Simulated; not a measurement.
Field-gradient calculation of ZnS (part 1 of 3)

- system: ZnS (P3m1, 44 atoms in the cell)
- method: DFT, r2SCAN, plane-wave PAW, default files, scalar-relativistic, no spin polarisation

The structure derives from a Materials Project entry. It belongs to a series of runs on one base structure; here: functional r2SCAN.

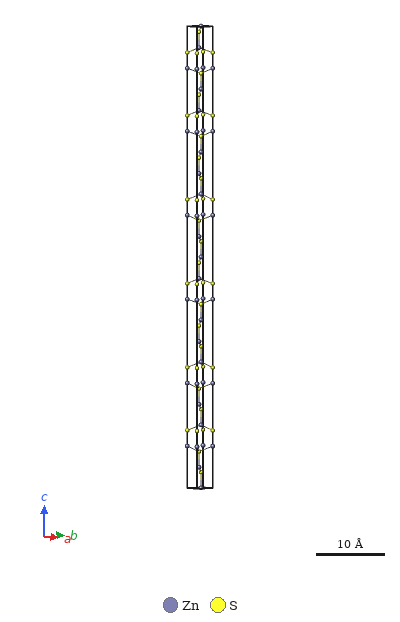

Fig. 1: The structure as given in the input (ball-and-stick view of the cell of the calculation, seen at an oblique angle).

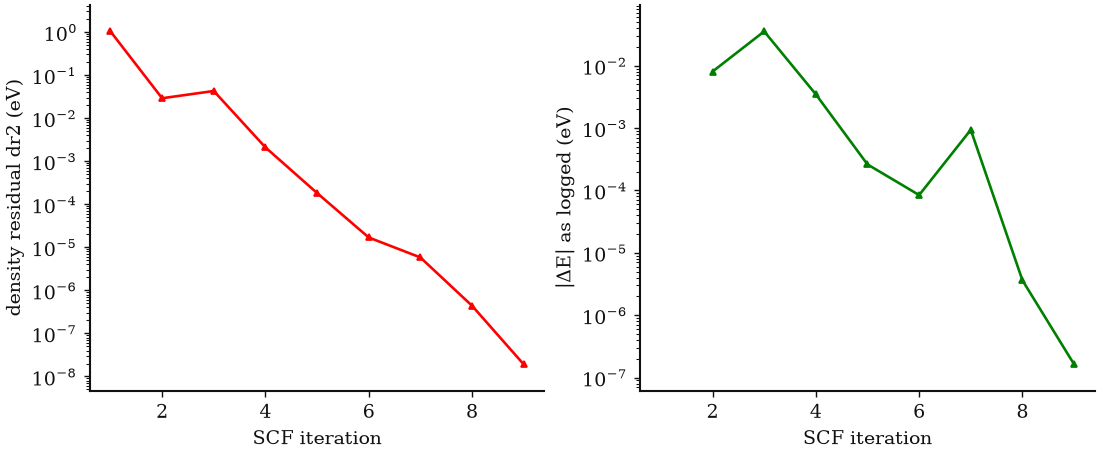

Fig. 2: Convergence of the self-consistent field: density residual dr2 and size of the energy change against the SCF iteration. The residual falls almost steadily, with no more than small rises.

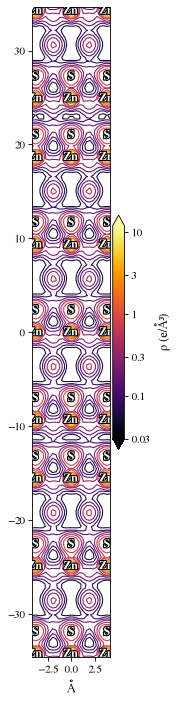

Fig. 3: Valence electron density on the (010) plane of the conventional cell. The plane passes through Zn and S nuclei. Zn–S (2.34 Å): ρ is about 0.52 e/Å³ halfway. Away from the nuclei the density in this plane falls to 0.02 e/Å³ at its lowest. In a PAW calculation such maps are meaningful between the atoms, not at the nuclei.

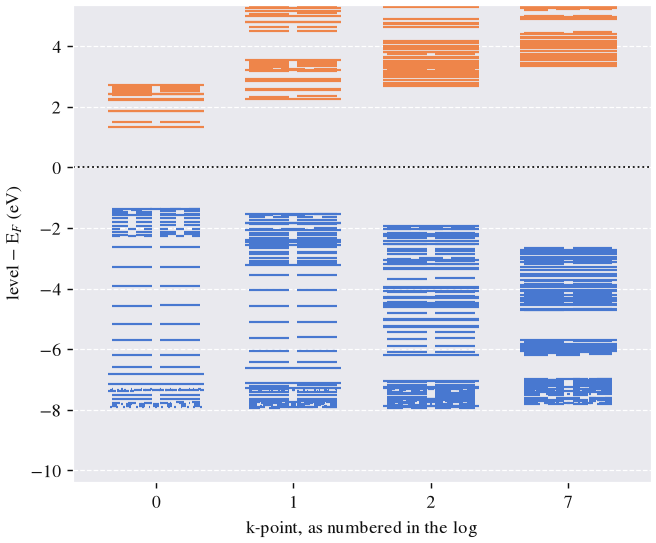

Fig. 4: Kohn–Sham levels near the Fermi level (dotted) at the few k-points that the log prints; levels within 0.02 eV of each other stand side by side. Among these points the highest filled and lowest empty levels are 2.72 eV apart, which is the gap on the mesh.

The input that produced these results follows, with the program's output.

**Input**
```yaml
crystal:
  lattice:
    - [3.809741624, 0.0, 0.0]
    - [-1.904870812, 3.2993330283, 0.0]
    - [0.0, 0.0, 68.48836297]
  atoms:
    - { symbol: Zn, position: [0.0, 0.0, 0.40902498] }
    - { symbol: Zn, position: [0.6666666667, 0.3333333333, 0.681823] }
    - { symbol: Zn, position: [0.3333333333, 0.6666666667, 0.86368502] }
    - { symbol: Zn, position: [0.6666666667, 0.3333333333, 0.31815818] }
    - { symbol: Zn, position: [0.6666666667, 0.3333333333, 0.95443804] }
    - { symbol: Zn, position: [0.6666666667, 0.3333333333, 0.04552449] }
    - { symbol: Zn, position: [0.3333333333, 0.6666666667, 0.27271535] }
    - { symbol: Zn, position: [0.3333333333, 0.6666666667, 0.13637917] }
    - { symbol: Zn, position: [0.0, 0.0, 0.90902677] }
    - { symbol: Zn, position: [0.6666666667, 0.3333333333, 0.18181563] }
    - { symbol: Zn, position: [0.0, 0.0, 0.0910072] }
    - { symbol: Zn, position: [0.0, 0.0, 0.77275574] }
    - { symbol: Zn, position: [0.6666666667, 0.3333333333, 0.45443578] }
    - { symbol: Zn, position: [0.0, 0.0, 0.59100225] }
    - { symbol: Zn, position: [0.3333333333, 0.6666666667, 0.99997747] }
    - { symbol: Zn, position: [0.0, 0.0, 0.2272788] }
    - { symbol: Zn, position: [0.6666666667, 0.3333333333, 0.54552224] }
    - { symbol: Zn, position: [0.3333333333, 0.6666666667, 0.63635479] }
    - { symbol: Zn, position: [0.6666666667, 0.3333333333, 0.8182167] }
    - { symbol: Zn, position: [0.3333333333, 0.6666666667, 0.49997504] }
    - { symbol: Zn, position: [0.3333333333, 0.6666666667, 0.72732845] }
    - { symbol: Zn, position: [0.3333333333, 0.6666666667, 0.3636947] }
    - { symbol: S, position: [0.3333333333, 0.6666666667, 0.76139047] }
    - { symbol: S, position: [0.3333333333, 0.6666666667, 0.53411197] }
    - { symbol: S, position: [0.3333333333, 0.6666666667, 0.30675375] }
    - { symbol: S, position: [0.6666666667, 0.3333333333, 0.07960181] }
    - { symbol: S, position: [0.6666666667, 0.3333333333, 0.35228353] }
    - { symbol: S, position: [0.6666666667, 0.3333333333, 0.48850909] }
    - { symbol: S, position: [0.0, 0.0, 0.9430804] }
    - { symbol: S, position: [0.3333333333, 0.6666666667, 0.67039964] }
    - { symbol: S, position: [0.6666666667, 0.3333333333, 0.85229108] }
    - { symbol: S, position: [0.3333333333, 0.6666666667, 0.89772715] }
    - { symbol: S, position: [0.6666666667, 0.3333333333, 0.71595311] }
    - { symbol: S, position: [0.6666666667, 0.3333333333, 0.57959835] }
    - { symbol: S, position: [0.0, 0.0, 0.26134886] }
    - { symbol: S, position: [0.0, 0.0, 0.62504251] }
    - { symbol: S, position: [0.3333333333, 0.6666666667, 0.17044279] }
    - { symbol: S, position: [0.0, 0.0, 0.44307845] }
    - { symbol: S, position: [0.6666666667, 0.3333333333, 0.21590138] }
    - { symbol: S, position: [0.6666666667, 0.3333333333, 0.98851096] }
    - { symbol: S, position: [0.3333333333, 0.6666666667, 0.39772621] }
    - { symbol: S, position: [0.0, 0.0, 0.12505167] }
    - { symbol: S, position: [0.3333333333, 0.6666666667, 0.03411396] }
    - { symbol: S, position: [0.0, 0.0, 0.80683709] }
kpoints:
  mp_grid: { grid: [7, 7, 1] }
scf:
  occupations: { method: fermi_dirac, width: 0.02 }
hamiltonian:
  xc: r2scan
  pseudopotentials: { kind: paw }
output:
  forces: true
  stress: true
  populations: true
  efg:
    quadrupole_moments_barn: { Zn: 0.122, S: -0.0694 }
    contact_densities: true
  write_density: true
  write_potential: true
  elf: true
  volumetric_format: npy
```

Run as:
```bash
dft run input.yaml --threads 1 --pin off --max-ram 3072MiB --backend cpu --events-out ev --progress --plain --runs-dir out
```

**Output**
```
Engine: dft, x86_64-unknown-linux-gnu
Pseudopotentials: kind: paw
Pseudopotential: Zn, paw, valence charge 12, recommended cutoff 500 eV (meta_gga), Zn.paw
Pseudopotential: S, paw, valence charge 6, recommended cutoff 500 eV (meta_gga), S.paw
Functional definition: r2SCAN
  parameter k0 = 0.174
  parameter k1 = 0.065
  parameter a1 = 4.9479
  exchange = r2scan_x(k0 = k0, k1 = k1, a1 = a1)
  correlation = r2scan_c
Crystal: 44 atoms, lattice volume = 860.872 Å³
Basis set: ecut = 500 eV, 21579 PW (Γ), exchange–correlation on 120×120×2000 points (64 copies of the dense FFT grid, shifted against one another)
Bands: 242, of which v1, the nominal top of the filled ones, is band 198 counted from 1 (197 counted from 0)
Symmetry: 6 space group operations
Space group: P3m1 (ITA 156), of the structure as read, at distance tolerance 9.5e-5 Å
k-points: 8 of 49 (time reversal used)
Non-local potential: Zn, projectors of the file, l = 0: 2, l = 1: 2, l = 2: 3, l = 3: 1
Non-local potential: S, projectors of the file, l = 0: 2, l = 1: 2, l = 2: 2
PAW form: soft (Blöchl's): semilocal exchange-correlation on the pseudo side does not see the compensation charge
PAW frozen core: Zn, regenerated for the run's functional (the file was generated under x = pbe(κ = 0.804, μ = 0.2195149727645171), c = pbe(β = 0.06672455060314922))
PAW frozen core: S, regenerated for the run's functional (the file was generated under x = pbe(κ = 0.804, μ = 0.2195149727645171), c = pbe(β = 0.06672455060314922))
PAW one-centre angular grid: Zn, 590 points (default); XC on 261 of its mesh's 2673 points in the sphere
PAW one-centre angular grid: S, 302 points (default); XC on 160 Gauss nodes
Initial density: superposition of atomic densities (neutral atoms: chi_scale 0, normalization atom), corrected by the library's trained network
Initial wavefunctions: pseudopotential atomic-orbital guess
Functional: x = r2scan, c = r2scan; τ floored in thin density (d = 2e-4 eV/Å³)
SCF iter   1: F=—  HF=-93135.931361 eV  |F-HF|=—  |Δ(HF+E_count)|=         —  Δρ=1.54e-2  dr2=1.03e0  dr2_τ=1.45e-1  ethr=1.77e-3  ⟨swp⟩=9.8  Hψ=8302  notcnv=0  defer=129
preconditioner: auto → Resta (q_TF=auto, 2.397 Å⁻¹)  ε∞=5.8  [insulator: Δε(μ)=2.699 eV  Ē_g=11.471 eV  σ=0.020 eV  W_gap=1.00  n_scr=238 (ndim 8)  ℏωp=25.2 eV  f_vac=0.028  D(μ)=0.00/eV (n_scr^D=0)  ε∞_Penn≈5.8]
SCF iter   2: F=—  HF=-93135.923318 eV  |F-HF|=—  |Δ(HF+E_count)|=   8.04e-3  Δρ=2.35e-3  dr2=2.89e-2  dr2_τ=5.87e-3  ethr=2.60e-4  ⟨swp⟩=3.0  Hψ=3529  notcnv=0  defer=291
SCF iter   3: F=—  HF=-93135.887920 eV  |F-HF|=—  |Δ(HF+E_count)|=   3.54e-2  Δρ=3.26e-3  dr2=4.26e-2  dr2_τ=3.29e-4  ethr=7.29e-6  ⟨swp⟩=2.1  Hψ=3116  notcnv=0  defer=291
SCF iter   4: F=—  HF=-93135.884454 eV  |F-HF|=—  |Δ(HF+E_count)|=   3.47e-3  Δρ=6.61e-4  dr2=2.09e-3  dr2_τ=1.02e-4  ethr=7.29e-6  ⟨swp⟩=2.5  Hψ=3094  notcnv=0  defer=291
SCF iter   5: F=—  HF=-93135.884715 eV  |F-HF|=—  |Δ(HF+E_count)|=   2.61e-4  Δρ=1.60e-4  dr2=1.82e-4  dr2_τ=4.79e-6  ethr=5.28e-7  ⟨swp⟩=3.0  Hψ=3335  notcnv=0  defer=291
SCF iter   6: F=—  HF=-93135.884799 eV  |F-HF|=—  |Δ(HF+E_count)|=   8.42e-5  Δρ=5.26e-5  dr2=1.69e-5  dr2_τ=8.25e-8  ethr=4.60e-8  ⟨swp⟩=2.1  Hψ=3230  notcnv=0  defer=291
SCF iter   7: F=—  HF=-93135.883863 eV  |F-HF|=—  |Δ(HF+E_count)|=   9.36e-4  Δρ=3.38e-5  dr2=5.81e-6  dr2_τ=5.27e-8  ethr=4.27e-9  ⟨swp⟩=2.0  Hψ=3126  notcnv=0  defer=291
SCF iter   8: F=—  HF=-93135.883859 eV  |F-HF|=—  |Δ(HF+E_count)|=   3.62e-6  Δρ=7.74e-6  dr2=4.40e-7  dr2_τ=7.21e-9  ethr=1.47e-9  ⟨swp⟩=2.0  Hψ=3053  notcnv=0  defer=291
SCF iter   9: F=-93135.883860 eV  HF=-93135.883860 eV  |F-HF|=9.12e-9  |Δ(HF+E_count)|=   1.63e-7  Δρ=1.23e-6  dr2=1.92e-8  dr2_τ=7.09e-10  ethr=2.53e-11  ⟨swp⟩=29.0  Hψ=16802  notcnv=0
SCF 1 converged in 9 iterations: F = -93135.883860 eV  dr2 = 1.92e-8
  greatest PAW one-centre occupation: 0.983 electrons in one spin orbital (limit 2), on the Zn atom at site 14 (counted from 0), in its partial waves of l = 2
SCF converged after 9 iterations
Free energy (F): -93135.883860 eV
Harris-Foulkes:  -93135.883860 eV  (|F-HF|=9.12e-9)
Internal energy: -93135.883860 eV  (E = F + TS)
E sigma→0 (E₀):  -93135.883860 eV
Fermi energy:    6.992491 eV
--- Per-component energies (eV) ---
  E_band       = -24.553909
  E_kinetic    = 5226.507553
  E_local      = -44919.273921  (includes V_loc(G=0)·N_el)
  E_nonlocal   = 14225.216670
  E_hartree    = 18847.459962
  E_xc         = -4747.648972
  E_vxc        = -3261.444298  (∫ρ·V_xc dr)
  E_paw        = -54117.868808  (= ΣΔE_a)
  E_vpaw       = -9151.845468  (= ΣTr[D̂ρ^β])
  E_aug_tail   = -0.001511  (compensation charges beyond the density's cutoff)
  E_vtau       = 161.369244  (kinetic-family band-sum trace: ∫τ·v_τ [+ j·A + Jᵃ·Aᵃ] dr)
  E_ewald      = -27643.842352
  E_core_change = -6.432481  (= ΣΔE_core)
  E_smearing   = -0.000000  (= −TS)
  E_closure    = 0.000000  (closes the sum)
  Σ components = -93135.883860   (vs F -93135.883860, Δ=0.00e0)
--- Forces (eV/Å), atoms counted from 1 ---
  atom   1  Zn     0.00000000    -0.00000000     0.01071020
  atom   2  Zn     0.00000000     0.00000000     0.00482403
  atom   3  Zn     0.00000000    -0.00000000    -0.01987810
  atom   4  Zn    -0.00000000     0.00000000     0.00778902
  atom   5  Zn     0.00000000    -0.00000000     0.00443350
  atom   6  Zn     0.00000000     0.00000000    -0.00111428
  atom   7  Zn     0.00000000     0.00000000    -0.01322757
  atom   8  Zn     0.00000000     0.00000000     0.00722383
  atom   9  Zn     0.00000000    -0.00000000     0.01069272
  atom  10  Zn     0.00000000     0.00000000     0.00436008
  atom  11  Zn     0.00000000     0.00000000    -0.02220091
  atom  12  Zn     0.00000000    -0.00000000     0.00404155
  atom  13  Zn     0.00000000    -0.00000000     0.00470056
  atom  14  Zn     0.00000000     0.00000000    -0.02353963
  atom  15  Zn     0.00000000    -0.00000000    -0.00480655
  atom  16  Zn     0.00000000     0.00000000    -0.00393604
  atom  17  Zn     0.00000000     0.00000000    -0.00153710
  atom  18  Zn     0.00000000     0.00000000     0.00408258
  atom  19  Zn     0.00000000    -0.00000000    -0.00246850
  atom  20  Zn     0.00000000    -0.00000000    -0.00449537
  atom  21  Zn     0.00000000    -0.00000000     0.00260539
  atom  22  Zn     0.00000000    -0.00000000    -0.01927028
  atom  23  S      0.00000000     0.00000000     0.00122810
  atom  24  S      0.00000000    -0.00000000     0.00438719
  atom  25  S      0.00000000    -0.00000000     0.00298475
  atom  26  S      0.00000000    -0.00000000     0.00157609
  atom  27  S      0.00000000     0.00000000     0.00972599
  atom  28  S      0.00000000     0.00000000     0.00893635
  atom  29  S      0.00000000     0.00000000     0.01146483
  atom  30  S      0.00000000    -0.00000000     0.00986278
  atom  31  S      0.00000000     0.00000000     0.00396087
  atom  32  S      0.00000000     0.00000000    -0.01132031
  atom  33  S      0.00000000     0.00000000    -0.00227272
  atom  34  S      0.00000000    -0.00000000     0.00120150
  atom  35  S      0.00000000    -0.00000000    -0.00161792
  atom  36  S      0.00000000    -0.00000000    -0.00681051
  atom  37  S      0.00000000    -0.00000000     0.00960221
  atom  38  S      0.00000000     0.00000000     0.01139782
  atom  39  S      0.00000000    -0.00000000    -0.00320474
  atom  40  S      0.00000000     0.00000000     0.00925434
  atom  41  S      0.00000000     0.00000000    -0.01106227
  atom  42  S      0.00000000    -0.00000000    -0.00344936
  atom  43  S      0.00000000    -0.00000000     0.00473227
  atom  44  S      0.00000000     0.00000000     0.00043343
  max |Σ_I F_I| component: 1.59e-7 eV/Å
--- Stress (GPa, compression-positive) ---
        0.005373       0.000000      -0.000000
        0.000000       0.005373       0.000000
       -0.000000       0.000000       0.023468
  P = ⅓ Tr σ = 0.0114 GPa (0.114 kbar)
--- PAW observables at the nuclei: V_zz in 10²¹ V/m², potentials from the cell's mean, atoms counted from 1 ---
  atom   1  Zn V_zz =    +0.018887   η = 0.0000   by run symmetry: allowed   C_q = +0.0557 MHz
            electrostatic potential = -3942.401468 V   contact ρ = 166448.219330 e/Å³
  atom   2  Zn V_zz =    -0.071412   η = 0.0000   by run symmetry: allowed   C_q = -0.2107 MHz
            electrostatic potential = -3942.405568 V   contact ρ = 166448.058641 e/Å³
  atom   3  Zn V_zz =    -0.040218   η = 0.0000   by run symmetry: allowed   C_q = -0.1186 MHz
            electrostatic potential = -3942.412642 V   contact ρ = 166448.182446 e/Å³
  atom   4  Zn V_zz =    -0.063199   η = 0.0000   by run symmetry: allowed   C_q = -0.1864 MHz
            electrostatic potential = -3942.401221 V   contact ρ = 166448.067475 e/Å³
  atom   5  Zn V_zz =    +0.035131   η = 0.0000   by run symmetry: allowed   C_q = +0.1036 MHz
            electrostatic potential = -3942.409593 V   contact ρ = 166448.150724 e/Å³
  atom   6  Zn V_zz =    +0.047857   η = 0.0000   by run symmetry: allowed   C_q = +0.1412 MHz
            electrostatic potential = -3942.427078 V   contact ρ = 166447.987715 e/Å³
  atom   7  Zn V_zz =    -0.008994   η = 0.0000   by run symmetry: allowed   C_q = -0.0265 MHz
            electrostatic potential = -3942.403585 V   contact ρ = 166448.172002 e/Å³
  atom   8  Zn V_zz =    +0.017465   η = 0.0000   by run symmetry: allowed   C_q = +0.0515 MHz
            electrostatic potential = -3942.402852 V   contact ρ = 166448.197701 e/Å³
  atom   9  Zn V_zz =    +0.017953   η = 0.0000   by run symmetry: allowed   C_q = +0.0530 MHz
            electrostatic potential = -3942.403515 V   contact ρ = 166448.219699 e/Å³
  atom  10  Zn V_zz =    +0.019845   η = 0.0000   by run symmetry: allowed   C_q = +0.0585 MHz
            electrostatic potential = -3942.406886 V   contact ρ = 166448.159666 e/Å³
  atom  11  Zn V_zz =    -0.037872   η = 0.0000   by run symmetry: allowed   C_q = -0.1117 MHz
            electrostatic potential = -3942.413947 V   contact ρ = 166448.170397 e/Å³
  atom  12  Zn V_zz =    +0.020275   η = 0.0000   by run symmetry: allowed   C_q = +0.0598 MHz
            electrostatic potential = -3942.416107 V   contact ρ = 166448.164665 e/Å³
  atom  13  Zn V_zz =    +0.035519   η = 0.0000   by run symmetry: allowed   C_q = +0.1048 MHz
            electrostatic potential = -3942.406961 V   contact ρ = 166448.150578 e/Å³
  atom  14  Zn V_zz =    -0.043475   η = 0.0000   by run symmetry: allowed   C_q = -0.1282 MHz
            electrostatic potential = -3942.411434 V   contact ρ = 166448.173961 e/Å³
  atom  15  Zn V_zz =    -0.077672   η = 0.0000   by run symmetry: allowed   C_q = -0.2291 MHz
            electrostatic potential = -3942.414197 V   contact ρ = 166448.026419 e/Å³
  atom  16  Zn V_zz =    +0.001727   η = 0.0000   by run symmetry: allowed   C_q = +0.0051 MHz
            electrostatic potential = -3942.407731 V   contact ρ = 166448.165117 e/Å³
  atom  17  Zn V_zz =    +0.046638   η = 0.0000   by run symmetry: allowed   C_q = +0.1376 MHz
            electrostatic potential = -3942.424723 V   contact ρ = 166447.988705 e/Å³
  atom  18  Zn V_zz =    +0.022326   η = 0.0000   by run symmetry: allowed   C_q = +0.0659 MHz
            electrostatic potential = -3942.399150 V   contact ρ = 166448.195655 e/Å³
  atom  19  Zn V_zz =    +0.008467   η = 0.0000   by run symmetry: allowed   C_q = +0.0250 MHz
            electrostatic potential = -3942.416540 V   contact ρ = 166448.159904 e/Å³
  atom  20  Zn V_zz =    -0.077458   η = 0.0000   by run symmetry: allowed   C_q = -0.2285 MHz
            electrostatic potential = -3942.411726 V   contact ρ = 166448.026610 e/Å³
  atom  21  Zn V_zz =    +0.043478   η = 0.0000   by run symmetry: allowed   C_q = +0.1283 MHz
            electrostatic potential = -3942.424250 V   contact ρ = 166448.020534 e/Å³
  atom  22  Zn V_zz =    -0.009252   η = 0.0000   by run symmetry: allowed   C_q = -0.0273 MHz
            electrostatic potential = -3942.419454 V   contact ρ = 166448.028179 e/Å³
  atom  23  S  V_zz =    +0.034940   η = 0.0000   by run symmetry: allowed   C_q = -0.0586 MHz
            electrostatic potential = -1632.661480 V   contact ρ = 19734.940629 e/Å³
  atom  24  S  V_zz =    +0.247346   η = 0.0000   by run symmetry: allowed   C_q = -0.4151 MHz
            electrostatic potential = -1632.676444 V   contact ρ = 19734.948633 e/Å³
  atom  25  S  V_zz =    +0.065665   η = 0.0000   by run symmetry: allowed   C_q = -0.1102 MHz
            electrostatic potential = -1632.648837 V   contact ρ = 19734.920502 e/Å³
  atom  26  S  V_zz =    +0.067832   η = 0.0000   by run symmetry: allowed   C_q = -0.1138 MHz
            electrostatic potential = -1632.661294 V   contact ρ = 19734.951003 e/Å³
  atom  27  S  V_zz =    +0.228532   η = 0.0000   by run symmetry: allowed   C_q = -0.3835 MHz
            electrostatic potential = -1632.674442 V   contact ρ = 19734.943914 e/Å³
  atom  28  S  V_zz =    +0.119894   η = 0.0000   by run symmetry: allowed   C_q = -0.2012 MHz
            electrostatic potential = -1632.659807 V   contact ρ = 19734.941005 e/Å³
  atom  29  S  V_zz =    +0.002501   η = 0.0000   by run symmetry: allowed   C_q = -0.0042 MHz
            electrostatic potential = -1632.657772 V   contact ρ = 19734.939301 e/Å³
  atom  30  S  V_zz =    +0.071550   η = 0.0000   by run symmetry: allowed   C_q = -0.1201 MHz
            electrostatic potential = -1632.654020 V   contact ρ = 19734.925644 e/Å³
  atom  31  S  V_zz =    +0.041659   η = 0.0000   by run symmetry: allowed   C_q = -0.0699 MHz
            electrostatic potential = -1632.661687 V   contact ρ = 19734.950444 e/Å³
  atom  32  S  V_zz =    -0.026892   η = 0.0000   by run symmetry: allowed   C_q = +0.0451 MHz
            electrostatic potential = -1632.650023 V   contact ρ = 19734.924435 e/Å³
  atom  33  S  V_zz =    +0.215698   η = 0.0000   by run symmetry: allowed   C_q = -0.3620 MHz
            electrostatic potential = -1632.676336 V   contact ρ = 19734.938474 e/Å³
  atom  34  S  V_zz =    +0.065968   η = 0.0000   by run symmetry: allowed   C_q = -0.1107 MHz
```

Timing: the run behind this (44 atoms in its input) took 5.7 min (wall time) on one thread (processor not recorded). The program was a development build.
